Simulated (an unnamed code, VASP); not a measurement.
# Te2Mo: VASP beside the unnamed code

One calculation is typed for both programs; each brings its own data sets and cutoff. How far apart do they land? The cell comes out of the VASP series on this material, whose earlier steps may have relaxed, scaled or displaced it; both programs get it as it stands.

Main program and level: unnamed code; plane waves, with VASP 6.6.1 beside it; relaxation of cell and atoms at PBEsol with D3(BJ) and relaxation of cell and atoms at PBEsol, DFT+U.

**1. The starting structure**

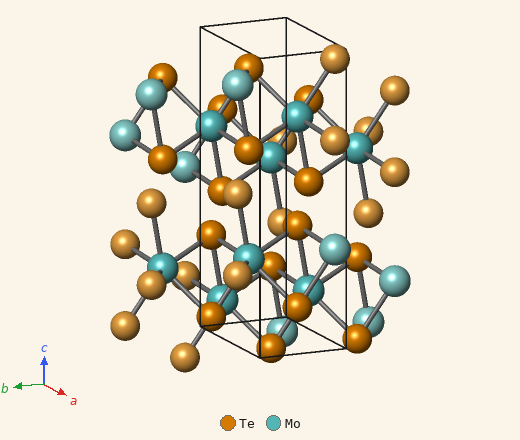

Start, viewed from a free direction; tellurium orange, molybdenum teal. 2×2×1 cells are drawn. Some periodic images of atoms are drawn too.

**2. VASP: relaxation of cell and atoms, PBEsol with D3(BJ)**

The relaxed volume is the usual yardstick between codes: its relative difference is about their pressure difference at one cell divided by the bulk modulus.

Lines of VASP's logs that name or quote its potential files are left out.

Contents of INCAR:

```
SYSTEM = Te2Mo
PREC = Accurate
ENCUT = 450
EDIFF = 1E-06
NELM = 100
ISMEAR = 0
SIGMA = 0.03
LREAL = .FALSE.
ALGO = Normal
GGA = PS
IVDW = 12
NBANDS = 32
LASPH = .TRUE.
LORBIT = 11
LWAVE = .FALSE.
LCHARG = .FALSE.
KPAR = 8
IBRION = 2
NSW = 50
ISIF = 3
EDIFFG = -0.006
```

Contents of POSCAR:

```
Te2Mo
1.0
    3.4344782035      0.0000000000      0.0000000000
   -1.7172391018      2.9743453730      0.0000000000
    0.0000000000      0.0000000000     13.3321749172
Te Mo
4 2
Direct
    0.6666666667      0.3333333333      0.3863229371
    0.3333333333      0.6666666667      0.8863229371
    0.6666666667      0.3333333333      0.1136770629
    0.3333333333      0.6666666667      0.6136770629
    0.6666666667      0.3333333333      0.7500000000
    0.3333333333      0.6666666667      0.2500000000
```

Contents of KPOINTS:

```
Automatic mesh
0
Gamma
9 9 2
0 0 0
```

PAW data sets: Te and Mo_sv (PBE family, release 64).

Run with:

```sh
$ mpirun -np 8 vasp_std
```

Numbers of over 12 decimals in the logs are rounded to 6 here.

Log:

```text
[banner, memory and clock lines left out]
running    8 mpi-ranks, on    1 nodes
 distrk:  each k-point on    1 cores,    8 groups
 distr:  one band on    1 cores,    1 groups

 POSCAR found type information on POSCAR TeMo
 POSCAR found :  2 types and       6 ions
|                                                                             |
|           W    W    AA    RRRRR   N    N  II  N    N   GGGG   !!!           |
|           W    W   A  A   R    R  NN   N  II  NN   N  G    G  !!!           |
|           W    W  A    A  R    R  N N  N  II  N N  N  G       !!!           |
|           W WW W  AAAAAA  RRRRR   N  N N  II  N  N N  G  GGG   !            |
|           WW  WW  A    A  R   R   N   NN  II  N   NN  G    G                |
|           W    W  A    A  R    R  N    N  II  N    N   GGGG   !!!           |
|                                                                             |
|     For optimal performance we recommend to set                             |
|       NCORE = 2 up to number-of-cores-per-socket                            |
|     NCORE specifies how many cores store one orbital (NPAR=cpu/NCORE).      |
|     This setting can greatly improve the performance of VASP for DFT.       |
|     The default, NCORE=1 might be grossly inefficient on modern             |
|     multi-core architectures or massively parallel machines. Do your        |
|     Unfortunately you need to use the default for GW and RPA                |
|     calculations (for HF NCORE is supported but not extensively tested      |
|     yet).                                                                   |
|                                                                             |

|                                                                             |
|               ----> ADVICE to this user running VASP <----                  |
|                                                                             |
|     You enforced a specific xc type in the INCAR file but a different       |
|     [... a line on the potential file left out ...]
|     I HOPE YOU KNOW WHAT YOU ARE DOING!                                     |
|                                                                             |

 LDA part: xc-table for (Slater+PW92), standard interpolation
 POSCAR, INCAR and KPOINTS ok, starting setup
 FFT: planning ... GRIDC
 FFT: planning ... GRID_SOFT
 FFT: planning ... GRID
 WAVECAR not read
 entering main loop
       N       E                     dE             d eps       ncg     rms          rms(c)
DAV:   1     0.377270253798E+03    0.37727E+03   -0.25491E+04  1792   0.131E+03
DAV:   2    -0.192400256038E+02   -0.39651E+03   -0.38764E+03  1896   0.332E+02
DAV:   3    -0.401700058998E+02   -0.20930E+02   -0.20686E+02  1912   0.657E+01
DAV:   4    -0.406487293399E+02   -0.47872E+00   -0.47719E+00  1832   0.102E+01
DAV:   5    -0.406612474964E+02   -0.12518E-01   -0.12511E-01  2016   0.164E+00    0.250E+01
DAV:   6    -0.396917782675E+02    0.96947E+00   -0.68488E+00  1800   0.137E+01    0.958E+00
DAV:   7    -0.396642595403E+02    0.27519E-01   -0.63481E+00  1688   0.103E+01    0.618E+00
DAV:   8    -0.392604877778E+02    0.40377E+00   -0.16496E+00  1800   0.599E+00    0.346E+00
DAV:   9    -0.392672638660E+02   -0.67761E-02   -0.19682E-01  2000   0.197E+00    0.157E+00
DAV:  10    -0.392593795313E+02    0.78843E-02   -0.49915E-02  1800   0.119E+00    0.507E-01
DAV:  11    -0.392595120039E+02   -0.13247E-03   -0.28054E-03  1848   0.257E-01    0.382E-01
DAV:  12    -0.392594565275E+02    0.55476E-04   -0.48610E-04  1880   0.904E-02    0.256E-01
DAV:  13    -0.392593850824E+02    0.71445E-04   -0.18331E-04  1904   0.725E-02    0.131E-01
DAV:  14    -0.392593820412E+02    0.30412E-05   -0.15412E-05  1792   0.156E-02    0.868E-02
DAV:  15    -0.392593794883E+02    0.25528E-05   -0.28466E-06  1512   0.881E-03    0.508E-02
DAV:  16    -0.392593772259E+02    0.22624E-05   -0.47120E-06  1400   0.102E-02    0.258E-02
DAV:  17    -0.392593768012E+02    0.42470E-06   -0.94161E-07   952   0.474E-03
   1 F= -.42661602E+02 E0= -.42661602E+02  d E =-.426616E+02
 curvature:   0.00 expect dE= 0.000E+00 dE for cont linesearch  0.000E+00
 trial: gam= 0.00000 g(F)=  0.359E-05 g(S)=  0.120E-04 ort = 0.000E+00 (trialstep = 0.100E+01)
 search vector abs. value=  0.156E-04
 reached required accuracy - stopping structural energy minimisation
```

Hardware: 8 MPI ranks of Intel Xeon 6975P-C (Granite Rapids), shared host.

From OUTCAR (step 2):

```text
ion  position               nearest neighbor table
   1  0.667  0.333  0.386-   6 2.69   6 2.69   6 2.69   4 3.62   4 3.62   4 3.62   3 3.63
   2  0.333  0.667  0.886-   5 2.69   5 2.69   5 2.69   3 3.62   3 3.62   3 3.62   4 3.63
   3  0.667  0.333  0.114-   6 2.69   6 2.69   6 2.69   2 3.62   2 3.62   2 3.62   1 3.63
   4  0.333  0.667  0.614-   5 2.69   5 2.69   5 2.69   1 3.62   1 3.62   1 3.62   2 3.63
   5  0.667  0.333  0.750-   2 2.69   4 2.69   2 2.69   4 2.69   2 2.69   4 2.69
   6  0.333  0.667  0.250-   1 2.69   3 2.69   1 2.69   3 2.69   1 2.69   3 2.69

  LATTYP: Found a hexagonal cell.
 ALAT       =     3.4344782035
 C/A-ratio  =     3.8818633071

 Subroutine GETGRP returns: Found 24 space group operations
 (whereof 12 operations were pure point group operations)

The static configuration has the point symmetry D_3d.
 The point group associated with its full space group is D_6h.

 Found     24 irreducible k-points:

   k-points           NKPTS =     24   k-points in BZ     NKDIM =     24   number of bands    NBANDS=     32

   dimension x,y,z NGX =    24 NGY =   24 NGZ =   96
   dimension x,y,z NGXF=    48 NGYF=   48 NGZF=  192

   ENCUT  =  450.0 eV  33.07 Ry    5.75 a.u.   5.94  5.94 23.06*2*pi/ulx,y,z

   NELECT =      52.0000    total number of electrons

 k-points in reciprocal lattice and weights: Automatic mesh
   0.00000000  0.00000000  0.00000000       0.006
   0.11111111 -0.00000000  0.00000000       0.037
   0.22222222  0.00000000  0.00000000       0.037
   0.33333333 -0.00000000  0.00000000       0.037
   0.44444444  0.00000000  0.00000000       0.037
   0.11111111  0.11111111  0.00000000       0.037
   0.22222222  0.11111111  0.00000000       0.074
   0.33333333  0.11111111  0.00000000       0.074
   0.44444444  0.11111111  0.00000000       0.037
[...]
0.33333333  0.22222222  0.50000000       0.074
   0.33333333  0.33333333  0.50000000       0.012

 average (electrostatic) potential at core
       1 -84.7826       2 -84.7826       3 -84.7826       4 -84.7826       5 -71.9082
       6 -71.9082

 E-fermi :   9.8081

 k-point     1 :       0.0000    0.0000    0.0000
  band No.  band energies     occupation
    ...
     22       8.3299      2.00000
     23       8.3952      2.00000
     24       8.3952      2.00000
     25       9.4389      2.00000
     26       9.4417      2.00000
     27      12.3918      0.00000
     28      12.3918      0.00000
     29      12.5720      0.00000
     30      12.5720      0.00000
     31      12.6458      0.00000
    ...

 k-point     2 :       0.1111   -0.0000    0.0000
  band No.  band energies     occupation
    ...
     22       8.0785      2.00000
     23       8.1678      2.00000
     24       8.3109      2.00000
     25       9.1954      2.00000
     26       9.5319      2.00000
     27      11.8164      0.00000
     28      11.8522      0.00000
     29      11.9923      0.00000
     30      12.0818      0.00000
     31      12.1166      0.00000
    ...

 k-point     3 :       0.2222    0.0000    0.0000
  band No.  band energies     occupation
    ...
     22       8.0567      2.00000
     23       8.0866      2.00000
     24       8.1742      2.00000
     25       8.4559      2.00000
     26       8.7398      2.00000
     27      10.7242      0.00000
     28      11.2394      0.00000
     29      11.3480      0.00000
     30      11.3867      0.00000
     31      11.9587      0.00000
    ...

 Edisp (eV)   -3.40223

  Total      -0.02714    -0.02714    -0.00379     0.00000     0.00000     0.00000
  in kB      -0.31924    -0.31924    -0.04463     0.00000     0.00000     0.00000
  external pressure =       -0.23 kB  Pullay stress =        0.00 kB

  energy-cutoff  :      450.00
  volume of cell :      136.19
      direct lattice vectors                 reciprocal lattice vectors
     3.434478203  0.000000000  0.000000000     0.291165045  0.168104217  0.000000000
    -1.717239102  2.974345373  0.000000000     0.000000000  0.336208434  0.000000000
     0.000000000  0.000000000 13.332174917     0.000000000  0.000000000  0.075006517

 POSITION                                       TOTAL-FORCE (eV/Angst)
 -----------------------------------------------------------------------------------
      1.71724      0.99145      5.15052        -0.000000      0.000000     -0.004315
     -0.00000      1.98290     11.81661         0.000000     -0.000000     -0.004315
      1.71724      0.99145      1.51556        -0.000000      0.000000      0.004315
     -0.00000      1.98290      8.18165         0.000000     -0.000000      0.004315
      1.71724      0.99145      9.99913        -0.000000      0.000000     -0.000000
     -0.00000      1.98290      3.33304         0.000000      0.000000     -0.000000
 -----------------------------------------------------------------------------------
    total drift:                               -0.000000      0.000000     -0.000000

  FREE ENERGIE OF THE ION-ELECTRON SYSTEM (eV)
  ---------------------------------------------------
  free  energy   TOTEN  =       -42.6616022212 eV

  energy  without entropy=      -42.6616022212  energy(sigma->0) =      -42.66160222

 reached required accuracy - stopping structural energy minimisation

 total charge
# of ion       s       p       d       tot
------------------------------------------
    1        1.389   1.984   0.075   3.447
    2        1.389   1.984   0.075   3.447
    3        1.389   1.984   0.075   3.447
    4        1.389   1.984   0.075   3.447
    5        2.264   6.157   4.045  12.466
    6        2.264   6.157   4.045  12.466
--------------------------------------------------
tot         10.082  20.249   8.391  38.722

[... 3 further parts left out ...]
```

CONTCAR:

```
Te2Mo
   1.00000000000000
     3.4344782034999999    0.0000000000000000    0.0000000000000000
    -1.7172391017999999    2.9743453729999998    0.0000000000000000
     0.0000000000000000    0.0000000000000000   13.3321749171999997
  Te              Mo
     4     2
Direct
     0.6666666667000030    0.3333333332999970    0.3863229370999974
     0.3333333332999970    0.6666666667000030    0.8863229370999974
     0.6666666667000030    0.3333333332999970    0.1136770629000026
     0.3333333332999970    0.6666666667000030    0.6136770629000026
     0.6666666667000030    0.3333333332999970    0.7500000000000000
     0.3333333332999970    0.6666666667000030    0.2500000000000000
```

This run has no spin polarisation, although Mo can carry a moment. The run keeps the 24 symmetry operations of its start, so it cannot find a distortion of lower symmetry.

**3. The unnamed code: relaxation of cell and atoms, PBEsol with D3(BJ)**

The unnamed code runs on its default PAW (the set named soft_2) files.

The same cell, functional, mesh and smearing now go to the unnamed code, which takes its cutoff from its data sets.

Contents of input.yaml:

```yaml
crystal:
  lattice:
    - [3.4344782035, 0.0, 0.0]
    - [-1.7172391018, 2.974345373, 0.0]
    - [0.0, 0.0, 13.3321749172]
  atoms:
    - { symbol: Te, position: [0.6666666667, 0.3333333333, 0.3863229371] }
    - { symbol: Te, position: [0.3333333333, 0.6666666667, 0.8863229371] }
    - { symbol: Te, position: [0.6666666667, 0.3333333333, 0.1136770629] }
    - { symbol: Te, position: [0.3333333333, 0.6666666667, 0.6136770629] }
    - { symbol: Mo, position: [0.6666666667, 0.3333333333, 0.75] }
    - { symbol: Mo, position: [0.3333333333, 0.6666666667, 0.25] }
hamiltonian:
  xc: pbesol
  pseudopotentials: { kind: paw }
  dispersion: d3bj
kpoints:
  mp_grid: { grid: [9, 9, 2] }
scf:
  occupations: { method: gaussian, width: 0.03 }
relax:
  f_tol: 0.01
  max_steps: 60
  cell: { stress_tol: 0.05 }
output:
  forces: true
  stress: true
```

Run with:

```sh
$ dft run input.yaml --threads 4 --pin off --max-ram 9216MiB --backend cpu --events-out ev --progress --plain --runs-dir out
```

Log:

```text
Engine: dft, x86_64-unknown-linux-gnu
Pseudopotentials: kind: paw
Pseudopotential: Te, paw, valence charge 16, recommended cutoff 420 eV (normal), Te.paw
Pseudopotential: Mo, paw, valence charge 14, recommended cutoff 420 eV (normal), Mo.paw
Functional definition: PBEsol
  exchange = pbesol_x
  correlation = pbesol_c
Crystal: 6 atoms, lattice volume = 136.192 Å³
Basis set: ecut = 420 eV, 2625 PW (Γ), exchange–correlation on 48×48×180 points (8 copies of the dense FFT grid, shifted against one another)
Bands: 56, of which v1, the nominal top of the filled ones, is band 46 counted from 1 (45 counted from 0)
Symmetry: 24 space group operations
Space group: P63/mmc (ITA 194), of the structure as read, at distance tolerance 5.1e-5 Å
k-points: 24 of 162
Non-local potential: Te, projectors of the file, l = 0: 2, l = 1: 2, l = 2: 2, l = 3: 2
Non-local potential: Mo, projectors of the file, l = 0: 3, l = 1: 2, l = 2: 2, l = 3: 1
PAW form: soft (Blöchl's): semilocal exchange-correlation on the pseudo side does not see the compensation charge
PAW frozen core: Te, regenerated for the run's functional, and the local potential with it (the file was generated under x = pbe(κ = 0.804, μ = 0.219515), c = pbe(β = 0.066725))
PAW frozen core: Mo, regenerated for the run's functional, and the local potential with it (the file was generated under x = pbe(κ = 0.804, μ = 0.219515), c = pbe(β = 0.066725))
PAW one-centre angular grid: Te, 590 points (default); XC on 64 Gauss nodes
PAW one-centre angular grid: Mo, 590 points (default); XC on 64 Gauss nodes
Initial density: superposition of atomic densities (neutral atoms: chi_scale 0, normalization atom), corrected by the library's trained network
Initial wavefunctions: pseudopotential atomic-orbital guess
Functional: x = pbesol(κ = 0.804, μ = 0.123457), c = pbesol(β = 0.046)
SCF iter   1: F=—  HF=-37405.989867 eV  |F-HF|=—  |Δ(HF+E_count)|=         —  Δρ=6.43e-3  dr2=6.27e-2  ethr=1.77e-3  ⟨swp⟩=7.5  Hψ=5223  notcnv=0  defer=2
preconditioner: auto → Resta (q_TF=auto, 2.556 Å⁻¹)  ε∞=7.0  [insulator: Δε(μ)=0.481 eV  Ē_g=7.790 eV  σ=0.030 eV  W_gap=1.00  n_scr=52 (ndim 8)  ℏωp=19.1 eV  f_vac=0.005  D(μ)=0.00/eV (n_scr^D=0)  ε∞_Penn≈7.0]
SCF iter   2: F=—  HF=-37405.987046 eV  |F-HF|=—  |Δ(HF+E_count)|=   2.82e-3  Δρ=3.37e-3  dr2=1.47e-2  ethr=6.82e-5  ⟨swp⟩=2.0  Hψ=1951  notcnv=0  defer=59
SCF iter   3: F=—  HF=-37405.987262 eV  |F-HF|=—  |Δ(HF+E_count)|=   2.16e-4  Δρ=4.28e-4  dr2=1.71e-4  ethr=1.60e-5  ⟨swp⟩=2.0  Hψ=1542  notcnv=0  defer=59
SCF iter   4: F=—  HF=-37405.987340 eV  |F-HF|=—  |Δ(HF+E_count)|=   7.84e-5  Δρ=6.15e-5  dr2=5.22e-6  ethr=1.85e-7  ⟨swp⟩=2.0  Hψ=1686  notcnv=0  defer=59
SCF iter   5: F=—  HF=-37405.987315 eV  |F-HF|=—  |Δ(HF+E_count)|=   2.59e-5  Δρ=1.98e-5  dr2=7.10e-7  ethr=5.67e-9  ⟨swp⟩=2.0  Hψ=1748  notcnv=0  defer=59
SCF iter   6: F=-37405.987315 eV  HF=-37405.987315 eV  |F-HF|=3.83e-9  |Δ(HF+E_count)|=   2.75e-7  Δρ=5.87e-6  dr2=5.45e-8  ethr=1.09e-10  ⟨swp⟩=5.0  Hψ=4397  notcnv=0
SCF 1 converged in 6 iterations: F = -37405.987315 eV  dr2 = 5.45e-8
  greatest PAW one-centre occupation: 0.999 electrons in one spin orbital (limit 2), on the Mo atom at site 5 (counted from 0), in its partial waves of l = 0
relax step   1: F+E_penalty+E_count = -37405.98731478 eV  Δ(F+E_penalty+E_count) = +0.000e0 eV  max|allowed force component| = 3.502e-2 eV/Å  Δτ_max = 0.0000 Å  P = -0.139 GPa  Ω = 136.192 Å³  (6 SCF iters, dr2 threshold 1.00e-7 eV, accepted)
[...]
relax step   2: F+E_penalty+E_count = -37405.98465469 eV  Δ(F+E_penalty+E_count) = +2.660e-3 eV  max|allowed force component| = 1.346e-1 eV/Å  Δτ_max = 0.0154 Å  P = +0.320 GPa  Ω = 136.754 Å³  energy of the carried Pulay correction = -1.214e-4 eV  (6 SCF iters, dr2 threshold 9.64e-8 eV, rejected (line search))
[...]
relax step   3: F+E_penalty+E_count = -37405.98746772 eV  Δ(F+E_penalty+E_count) = -1.529e-4 eV  max|allowed force component| = 4.074e-4 eV/Å  Δτ_max = 0.0026 Å  P = -0.011 GPa  Ω = 136.229 Å³  energy of the carried Pulay correction = -8.010e-6 eV  (8 SCF iters, accepted)
[...]
relax step   4: F+E_penalty+E_count = -37405.98747582 eV  Δ(F+E_penalty+E_count) = -8.098e-6 eV  max|allowed force component| = 4.082e-4 eV/Å  Δτ_max = 0.0000 Å  P = -0.011 GPa  Ω = 136.229 Å³  stress off target by 1.55e-2 GPa  SCF on the basis re-selected at this cell (its energy is not comparable with the rows above)  (7 SCF iters)
basis re-selected at this cell: Δ(F+E_penalty+E_count) = -8.098e-6 eV, ΔP = -0.000 GPa vs the last step (what re-selecting the basis moved, of the pressure what is left beyond the Pulay correction that the steps carried, after the strain that the cell walked since its last selection, with what the two solves' SCF thresholds leave and, on support functions, any second-order correction that the steps lacked; it is no m [...]
SCF converged after 7 iterations
Free energy (F): -37405.987476 eV
Harris-Foulkes:  -37405.987476 eV  (|F-HF|=7.28e-12)
Internal energy: -37405.987476 eV  (E = F + TS)
E sigma→0 (E₀):  -37405.987476 eV
Fermi energy:    14.476683 eV
--- Per-component energies (eV) ---
  E_band       = -1001.976043
  E_kinetic    = 1617.742133
  E_local      = -6403.373280  (includes V_loc(G=0)·N_el)
  E_nonlocal   = -938.838427
  E_hartree    = 3709.003188
  E_xc         = -863.924291
  E_vxc        = -881.154860  (∫ρ·V_xc dr)
  E_paw        = -24628.898234  (= ΣΔE_a)
  E_vpaw       = -1814.357312  (= ΣTr[D̂ρ^β])
  E_aug_tail   = -0.000677  (compensation charges beyond the density's cutoff)
  E_ewald      = -9896.213625
  E_disp       = -3.402122  (pairwise vdW)
  E_core_change = 1.917859  (= ΣΔE_core)
  E_smearing   = -0.000000  (= −TS)
  E_closure    = -0.000000  (closes the sum)
  Σ components = -37405.987476   (vs F -37405.987476, Δ=0.00e0)
--- Forces (eV/Å), atoms counted from 1 ---
  atom   1  Te     0.00000000     0.00000000    -0.00040825
  atom   2  Te    -0.00000000     0.00000000    -0.00040825
  atom   3  Te     0.00000000     0.00000000     0.00040825
  atom   4  Te    -0.00000000     0.00000000     0.00040825
  atom   5  Mo     0.00000000     0.00000000     0.00000000
  atom   6  Mo    -0.00000000    -0.00000000     0.00000000
  max |Σ_I F_I| component: 1.85e-17 eV/Å
--- Stress (GPa, compression-positive) ---
       -0.015493      -0.000000       0.000000
       -0.000000      -0.015493       0.000000
        0.000000       0.000000      -0.002110
  P = ⅓ Tr σ = -0.0110 GPa (-0.110 kbar)
--- Relaxed structure (3 steps of the walk, 2 accepted, 1 SCFs on fresh bases) ---
  F+E_penalty+E_count = -37405.98747582 eV   max|allowed force component| = 4.082e-4 eV/Å   (the final SCF, on the basis selected at the relaxed cell)
  cell:  # Å, volume = 136.2294 Å³
    - [3.434315, 2.8866155533031865e-11, 0.0]
    - [-1.717158, 2.974204, 0.0]
    - [0.0, 0.0, 13.337057]
  atoms:
    - { symbol: Te, position: [0.666667, 0.333333, 0.386125] }
    - { symbol: Te, position: [0.333333, 0.666667, 0.886125] }
    - { symbol: Te, position: [0.666667, 0.333333, 0.113875] }
    - { symbol: Te, position: [0.333333, 0.666667, 0.613875] }
    - { symbol: Mo, position: [0.666667, 0.333333, 0.750000] }
    - { symbol: Mo, position: [0.333333, 0.666667, 0.250000] }
```

Elapsed: 11 s, on 4 threads of Intel Xeon Platinum 8488C (Sapphire Rapids), shared host; peak memory 0.61 GiB; 38 s of CPU time.

[end of part 1 of 2]

[Lines on the potential files, build, host, timing and source positions are cut from VASP's logs without a mark.]

[Logs are printed without paths, hosts, clocks, repeated set-up lines and the standing remarks that a program may print on its own settings, such as how far it seeks lower states.]

[Hosts, paths, dates, database ids (printed as entryN), source tags and the programs' standing remarks are cut or masked in the printed files.]
